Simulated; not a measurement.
## STM study: VMo2S4(100) (C2/m bulk, 8 atomic planes (those closer than 0.6 Å count as one), 10 Å, V-terminated)

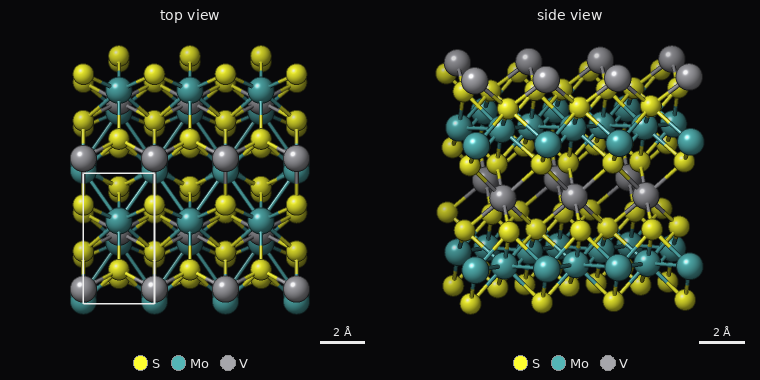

The relaxed structure from above and from the side.

Method: DFT PBE, scalar-relativistic, plane waves, PAW. Cutoff 420 eV, 18 × 10 k-points, Gaussian smearing 0.05 eV, dipole correction. The slab is a cut without reconstruction beyond its cell, at the source's lattice constants, with its lower half held fixed and the rest relaxed. Its faces differ (V on top, S below), so the slab is asymmetric; states at the Fermi level may come from the unlike faces. Collinear spin; the stability of this spin state wasn't checked. No Hubbard term, so a correlated insulator may come out metallic. The run warns that the functional's potential is rough in the thin density of the vacuum, where the tip is; weak contrasts and barriers may feel it.

The STM signal is simulated in the Tersoff–Hamann approximation. Bias windows are sharp sums over the levels of the k mesh.

```
CELL_PARAMETERS angstrom
3.23600 0.00000 0.00000
0.00000 5.94900 0.00000
0.00000 0.00000 28.41720
ATOMIC_POSITIONS crystal
S 0.00000 0.35368 0.31671
S 0.50000 0.85330 0.32750
Mo 0.50000 0.47079 0.37319
Mo 0.00000 0.07900 0.37819
S 0.00000 0.69650 0.42388
S 0.50000 0.19612 0.43467
V 0.50000 0.54979 0.47822
S 0.50000 0.89775 0.52296
S 0.00000 0.40247 0.53593
Mo 0.00000 0.02096 0.57827
Mo 0.50000 0.63543 0.58614
S 0.50000 0.26250 0.62945
S 0.00000 0.75843 0.64359
V 0.00000 0.11338 0.67914
```

Part 1: One image

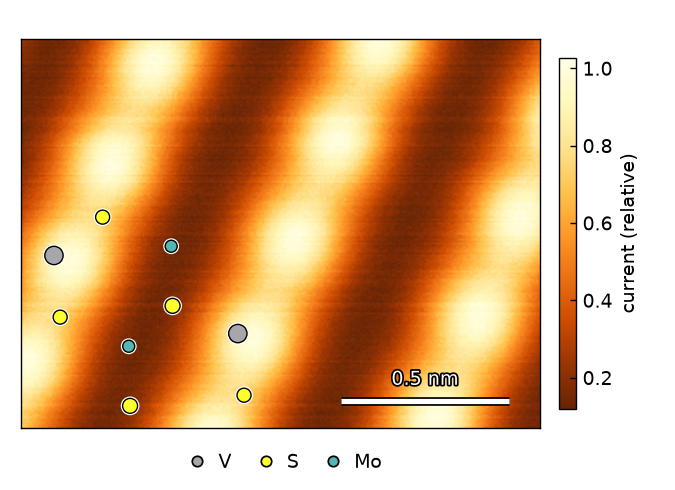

Constant-height image 3.5 Å above the topmost atom of this surface, sample bias +0.50 V. The atoms seen from above are drawn over one corner (deeper ones smaller). Noise was added to mimic a scan.

Q: Assign the bright and dark features to the surface structure.

A: The brightest spots lie over the top V atoms; the darkest points are over the sites above the Mo atoms 2.6 Å below the top plane and the S atoms 1.0 Å below the top plane. The brightest point carries 6.9 times the current of the darkest.

Part 2: Approach curves

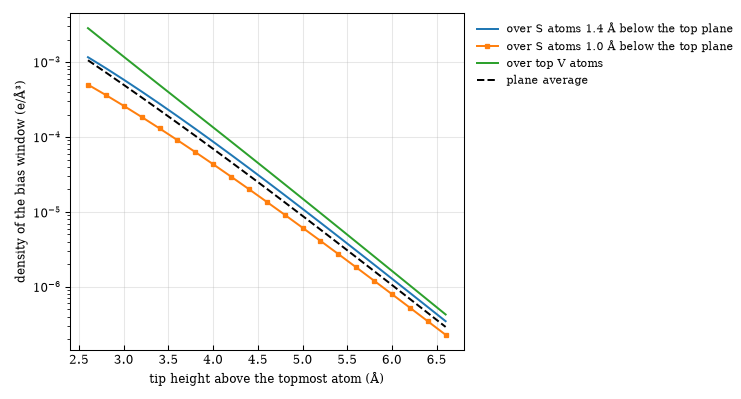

Approach curves over this surface at a sample bias of −0.50 V.

Q: Estimate the decay constant and the apparent barrier, and compare with the vacuum level, which the run puts 3.58 eV above zero bias.

A: Near 4 Å the plane average falls as exp(−2.02 z/Å), a factor of 7.5 per ångström, which gives an apparent barrier of 3.9 eV (0.952 eV Å² times the slope squared). The curve is still bending at 4 Å, since the potential hasn't yet risen to the vacuum level: further out the slope reaches 2.15 per Å, an apparent barrier of 4.4 eV. That far value is above 3.58 eV. At 4 Å the 0.25 eV of states nearest the highest filled state carry 32 % of the density. The value exceeds even the 4.08 eV between the vacuum level and the deepest states of the window, so their depth alone doesn't explain it. States away from the zone centre decay faster, since their momentum along the surface adds to the barrier, and that may account for the rest.

Part 3: Barrier map

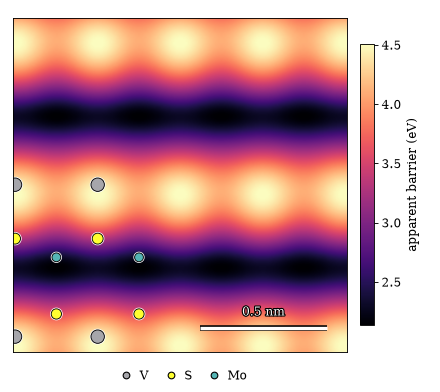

Map of the apparent barrier height, 0.952 eV Å² × (d ln I/dz)², 3.8 Å above this surface at −0.25 V; lighter colours are higher.

Q: Where is the apparent barrier highest and lowest, and over what range?

A: It is highest, 4.5 eV, over the top V atoms, and lowest, 2.1 eV, over the sites above the Mo atoms 2.6 Å below the top plane. The vacuum level lies 3.58 eV above zero bias.

Timing: of two timed runs behind this (inputs of 14 atoms), the shorter took 18 min of wall time and the longer 33 min, on 2 threads of Arm Neoverse N1. Among them: PBE relaxation, 18 min. Launch command: `dft run input.yaml --threads 2 --pin off --max-ram 4423MiB --backend cpu --events-out ev --progress --plain --runs-dir out`. The hosts were shared with other jobs. The program was a development build.
